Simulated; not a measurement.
# CHNSe: single points with varied inputs

Aim: run CHNSe under a spread of inputs, and see what each costs and gives.

The runs use an electronic-structure code, Gaussian basis; the settings change from run to run.

### Step 1. The relaxed structure

The structure was relaxed beforehand with PBE0-D4 in a triple-zeta def2 set.

SMILES `N=C=[Se]`, 4 atoms, charge 0, spin multiplicity 1.

Atoms are counted from 1 here; the program's logs count them from 0.

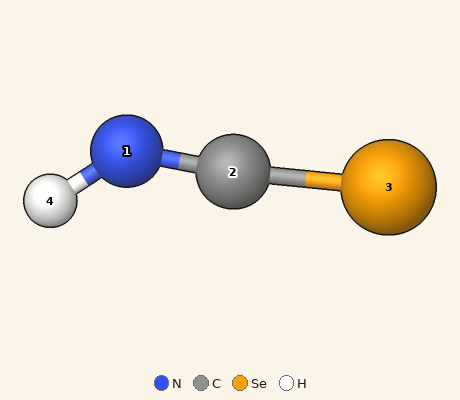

The structure; nitrogen blue, carbon grey, selenium orange, hydrogen white; atoms are numbered from 1 in the order of the file.

### Step 2. r2SCAN/cc-pVTZ

Set apart from the defaults: charge +1, multiplicity 2, relativity set to scalar, high accuracy.

Input file in.yaml:

```yaml
crystal:
  periodic: [false, false, false]
  atoms:
    - {symbol: N, position_ang: [-0.418413, 0.463381, -0.563075]}
    - {symbol: C, position_ang: [0.334675, -0.176739, 0.102537]}
    - {symbol: Se, position_ang: [1.527334, -1.062856, 0.954396]}
    - {symbol: H, position_ang: [-1.388096, 0.715915, -0.514160]}
basis:
  gaussian: {orbitals: cc-pVTZ}
total_charge: 1
magnetization: {spin_polarized: true, initial_magnetization: 1}
hamiltonian: {xc: {name: r2SCAN}, pseudopotentials: {relativity: scalar}}
accuracy: high
```

Launch:

```bash
$ dft run in.yaml --threads 2 --pin off --events-out ev --progress --plain --max-ram 4352MiB
```

Standard output:

```text
Functional definition: r2SCAN
  name "r2SCAN"
  cite "Furness, Kaplan, Ning, Perdew & Sun, J. Phys. Chem. Lett. 11, 8208 (2020) doi:10.1021/acs.jpclett.0c02405"
  cite "Furness, Kaplan, Ning, Perdew & Sun, J. Phys. Chem. Lett. 11, 9248 (2020) doi:10.1021/acs.jpclett.0c03077"
  parent r2scan
  parameter k0 = 0.174
  parameter k1 = 0.065
  parameter a1 = 4.9479
  exchange = r2scan_x(k0 = k0, k1 = k1, a1 = a1)
  correlation = r2scan_c
1763 factors; integrals over basis functions are off by at most 4.2e-9 eV
mean field evaluation 1: about -68448.3010 eV, gradient 8.3e1 eV
mean field evaluation 2: about -68230.7727 eV, gradient 1.9e2 eV
mean field evaluation 4: about -68479.5433 eV, gradient 2.2e1 eV
mean field evaluation 8: about -68481.5681 eV, gradient 4.6e-1 eV
mean field evaluation 16: about -68481.5701 eV, gradient 1.0e-3 eV
mean field evaluation 32: about -68481.0203 eV, gradient 5.5e0 eV
mean field -68481.57012014 eV, -2516.6512834399 hartree, gradient 4.0e-8 eV, S^2 0.769012; 4 other end points of the search recorded, 0 dependent functions left out
reference -68481.57012217 eV, -2516.6512835143 hartree; 24, 23 occupied and 93, 94 virtual orbitals, 1763 factors
Total energy: -68481.57012217 eV, -2516.6512835143 hartree
Relativity: scalar
```

Run time: 24 s. Hardware: 2 threads of Arm Neoverse V2, shared host; peak memory 0.42 GiB.

⟨S²⟩ 0.769.

### Step 3. BCCD(T)/def2-TZVPP

This run has charge -1, multiplicity 2.

Changes to in.yaml since step 2:

```diff
@@ -8,6 +8,6 @@
 basis:
-  gaussian: {orbitals: cc-pVTZ}
-total_charge: 1
+  gaussian: {orbitals: def2-TZVPP}
+total_charge: -1
 magnetization: {spin_polarized: true, initial_magnetization: 1}
-hamiltonian: {xc: {name: r2SCAN}, pseudopotentials: {relativity: scalar}}
-accuracy: high
+hamiltonian: {xc: {name: HF}}
+correlation: {method: bccd_t}
```

Same command.

Standard output:

```text
Functional definition: HF
  name "HF"
  cite "Fock, Z. Phys. 61, 126 (1930) doi:10.1007/BF01340294"
  parent pbe
  exchange = exact_x
  correlation = 0
794 factors; integrals over basis functions are off by at most 1.0e-3 eV
mean field evaluation 1: about -67827.9499 eV, gradient 1.7e1 eV
mean field evaluation 2: about -67827.9568 eV, gradient 1.7e1 eV
mean field evaluation 4: about -67829.8892 eV, gradient 2.8e0 eV
mean field evaluation 8: about -67830.1686 eV, gradient 4.0e-1 eV
mean field evaluation 16: about -67830.1776 eV, gradient 2.6e-6 eV
mean field evaluation 32: about -67830.1685 eV, gradient 7.4e-1 eV
mean field evaluation 64: about -67828.2824 eV, gradient 9.5e-1 eV
mean field evaluation 96: about -67827.4759 eV, gradient 9.5e-1 eV
mean field evaluation 128: about -67827.6946 eV, gradient 2.4e0 eV
mean field -67830.17757882 eV, -2492.7130490760 hartree, gradient 3.0e-6 eV, S^2 0.779505; 6 other end points of the search recorded, 0 dependent functions left out
determinant -67830.17757882 eV, -2492.7130490760 hartree, with singles and doubles -67847.14157233 eV, -2493.3364643387 hartree
determinant -67829.06549193 eV, -2492.6721806364 hartree, with singles and doubles -67846.02304639 eV, -2493.2953592687 hartree
determinant -67828.29691345 eV, -2492.6439358985 hartree, with singles and doubles -67845.58047028 eV, -2493.2790948968 hartree
11 core orbitals not correlated: weight in the atoms' cores, before any rotation towards them, 1.000 or more for the frozen orbitals, at most 0.000 for the correlated occupied ones
reference -67830.17757882 eV, -2492.7130490760 hartree; 14, 13 occupied and 99, 100 virtual orbitals, 794 factors
second order -16.61252676 eV of doubles, -0.00000000 eV of singles
cycle   1  -16.82034651 eV  change   -9.7e-1 eV  update   2.4e-2
cycle   2  -16.86450041 eV  change   -4.4e-2 eV  update   7.4e-3
cycle   3  -16.86001467 eV  change    4.5e-3 eV  update   5.5e-3
cycle   4  -16.85623281 eV  change    3.8e-3 eV  update   3.7e-3
cycle   5  -16.85662903 eV  change   -4.0e-4 eV  update   2.6e-3
cycle   6  -16.85628409 eV  change    3.4e-4 eV  update   1.6e-3
cycle   7  -16.85601094 eV  change    2.7e-4 eV  update   9.2e-4
cycle   8  -16.85650072 eV  change   -4.9e-4 eV  update   5.1e-4
cycle   9  -16.85609120 eV  change    4.1e-4 eV  update   2.1e-4
cycle  10  -16.85606061 eV  change    3.1e-5 eV  update   1.1e-4
cycle  11  -16.85609406 eV  change   -3.3e-5 eV  update   5.8e-5
cycle  12  -16.85609821 eV  change   -4.2e-6 eV  update   3.0e-5
perturbative correction -0.84727990 eV, -0.0311369620 hartree
Total energy: -67847.88095693 eV, -2493.3636362219 hartree
```

Run time: 44 s. Hardware: 2 threads of Arm Neoverse V2, shared host; peak memory 1.2 GiB.

⟨S²⟩ 0.780.

### Step 4. B2GP-PLYP/aug-cc-pVDZ

Changes to in.yaml since step 3:

```diff
@@ -8,6 +8,4 @@
 basis:
-  gaussian: {orbitals: def2-TZVPP}
-total_charge: -1
-magnetization: {spin_polarized: true, initial_magnetization: 1}
-hamiltonian: {xc: {name: HF}}
-correlation: {method: bccd_t}
+  gaussian: {orbitals: aug-cc-pVDZ}
+hamiltonian: {xc: {name: B2GP-PLYP}}
+output: {forces: true}
```

The command is unchanged.

Standard output:

```text
Functional definition: B2GP-PLYP
  name "B2GP-PLYP"
  cite "Karton, Tarnopolsky, Lamère, Schatz & Martin, J. Phys. Chem. A 112, 12868 (2008) doi:10.1021/jp801805p"
  cite "Becke, Phys. Rev. A 38, 3098 (1988) doi:10.1103/PhysRevA.38.3098"
  cite "Lee, Yang & Parr, Phys. Rev. B 37, 785 (1988) doi:10.1103/PhysRevB.37.785"
  parameter a = 0.65
  parameter c = 0.36
  exchange = (1 - a)*b88_x + a*exact_x
  correlation = (1 - c)*lyp_c + c*(mp2_os + mp2_ss)
962 factors; integrals over basis functions are off by at most 6.9e-4 eV
mean field evaluation 1: about -67864.9334 eV, gradient 3.9e1 eV
mean field evaluation 2: about -67864.9382 eV, gradient 3.9e1 eV
mean field evaluation 4: about -67868.2308 eV, gradient 4.8e0 eV
mean field evaluation 8: about -67868.2920 eV, gradient 1.4e-1 eV
mean field evaluation 16: about -67868.2922 eV, gradient 6.3e-5 eV
mean field -67868.29222185 eV, -2494.1137363724 hartree, gradient 4.4e-6 eV, S^2 0.000000; 0 other end points of the search recorded, 0 dependent functions left out
11 core orbitals not correlated: weight in the atoms' cores, before any rotation towards them, 1.000 or more for the frozen orbitals, at most 0.000 for the correlated occupied ones
reference -67868.29233115 eV, -2494.1137403890 hartree; 13, 13 occupied and 67, 67 virtual orbitals, 962 factors
second order -14.24767305 eV of doubles, -0.00000000 eV of singles
the calculation of the forces begins
Total energy: -67873.42149345 eV, -2494.3022336268 hartree
Atom 0 at    -0.418413     0.463381    -0.563075 Å, force    -0.870345     0.862986    -0.964482 eV/Å
Atom 1 at     0.334675    -0.176739     0.102537 Å, force     0.628509    -0.613795     0.681594 eV/Å
Atom 2 at     1.527334    -1.062856     0.954396 Å, force     0.412266    -0.292914     0.273242 eV/Å
Atom 3 at    -1.388096     0.715915    -0.514160 Å, force    -0.170430     0.043723     0.009646 eV/Å
Dipole moment:    -0.423684     0.155149    -0.049637 e Å
```

Run time: 4.6 s. Hardware: 2 threads of Arm Neoverse V2, shared host.

Largest force 1.560 eV/Å, dipole 2.18 D.

### Step 5. LC-wPBE/def2-SVPD

This run has charge -1, multiplicity 2, finite nuclei.

Changes to in.yaml since step 4:

```diff
@@ -8,4 +8,5 @@
 basis:
-  gaussian: {orbitals: aug-cc-pVDZ}
-hamiltonian: {xc: {name: B2GP-PLYP}}
-output: {forces: true}
+  gaussian: {orbitals: def2-SVPD, nuclear_model: gaussian}
+total_charge: -1
+magnetization: {spin_polarized: true, initial_magnetization: 1}
+hamiltonian: {xc: {name: LC-wPBE}}
```

Launched as before.

Standard output:

```text
Functional definition: LC-wPBE
  name "LC-wPBE"
  cite "Vydrov & Scuseria, J. Chem. Phys. 125, 234109 (2006) doi:10.1063/1.2409292"
  cite "Heyd & Scuseria, J. Chem. Phys. 120, 7274 (2004) doi:10.1063/1.1668634"
  cite "Ernzerhof & Perdew, J. Chem. Phys. 109, 3313 (1998) doi:10.1063/1.476928"
  cite "Perdew, Burke & Ernzerhof, Phys. Rev. Lett. 77, 3865 (1996) doi:10.1103/PhysRevLett.77.3865"
  parent pbe
  parameter omega = 0.4/bohr
  exchange = pbe_x_sr(omega) + exact_x_lr(omega)
  correlation = pbe_c
859 factors; their error is unknown
298 factors; integrals over basis functions are off by at most 4.1e-5 eV
mean field evaluation 1: about -67865.7364 eV, gradient 2.4e1 eV
mean field evaluation 2: about -67862.7011 eV, gradient 3.9e1 eV
mean field evaluation 4: about -67870.5484 eV, gradient 3.7e0 eV
mean field evaluation 8: about -67870.6702 eV, gradient 2.5e-1 eV
mean field evaluation 16: about -67870.6452 eV, gradient 3.0e-3 eV
mean field evaluation 32: about -67869.7862 eV, gradient 5.2e0 eV
mean field -67870.64519697 eV, -2494.2002066130 hartree, gradient 3.8e-5 eV, S^2 0.760715; 3 other end points of the search recorded, 0 dependent functions left out
reference -67870.64519698 eV, -2494.2002066132 hartree; 25, 24 occupied and 64, 65 virtual orbitals, 859 factors
Total energy: -67870.64519698 eV, -2494.2002066132 hartree
```

It took 3.6 s on 2 threads of Arm Neoverse V2, shared host.

⟨S²⟩ 0.761.

### Step 6. revPBE0/def2-mTZVPP

This run has charge -1, multiplicity 2, atoms shaken by 0.03 Å, density fitting with cc-pVTZ-jkfit, finite nuclei, the search for lower states set to light.

Input file in.yaml:

```yaml
crystal:
  periodic: [false, false, false]
  atoms:
    - {symbol: N, position_ang: [-0.390828, 0.468593, -0.593191]}
    - {symbol: C, position_ang: [0.273701, -0.190011, 0.098529]}
    - {symbol: Se, position_ang: [1.499412, -1.093324, 0.953819]}
    - {symbol: H, position_ang: [-1.413392, 0.695564, -0.531700]}
basis:
  gaussian: {orbitals: def2-mTZVPP, fitting: {mean_field: cc-pVTZ-jkfit}, nuclear_model: gaussian}
total_charge: -1
magnetization: {spin_polarized: true, initial_magnetization: 1}
hamiltonian: {xc: {name: revPBE0}}
scf: {lower_state_search: light}
```

Launched as before.

Standard output:

```text
Functional definition: revPBE0
  name "revPBE0"
  cite "Zhang & Yang, Phys. Rev. Lett. 80, 890 (1998) doi:10.1103/PhysRevLett.80.890"
  cite "Adamo & Barone, J. Chem. Phys. 110, 6158 (1999) doi:10.1063/1.478522"
  cite "Perdew, Burke & Ernzerhof, Phys. Rev. Lett. 77, 3865 (1996) doi:10.1103/PhysRevLett.77.3865"
  parameter a = 0.25
  parameter kappa = 1.245
  parameter beta = 0.06672455060314922
  exchange = (1 - a)*pbe_x(kappa = kappa, mu = beta*pi^2/3) + a*exact_x
  correlation = pbe_c(beta = beta)
395 factors; integrals over basis functions are off by at most 1.8e-1 eV
mean field evaluation 1: about -67885.2376 eV, gradient 1.6e1 eV
mean field evaluation 2: about -67884.3921 eV, gradient 2.1e1 eV
mean field evaluation 4: about -67886.1532 eV, gradient 7.6e-1 eV
mean field evaluation 8: about -67886.1576 eV, gradient 8.5e-2 eV
mean field evaluation 16: about -67886.1576 eV, gradient 4.2e-5 eV
mean field -67886.15762409 eV, -2494.7702777949 hartree, gradient 4.2e-5 eV, S^2 0.756954; 2 other end points of the search recorded, 0 dependent functions left out
reference -67886.15764682 eV, -2494.7702786303 hartree; 25, 24 occupied and 59, 60 virtual orbitals, 395 factors
Total energy: -67886.15764682 eV, -2494.7702786303 hartree
```

Wall time 1.4 s (2 threads of Arm Neoverse V2, shared host).

⟨S²⟩ 0.757.

(Continued in part 2 of 2.)
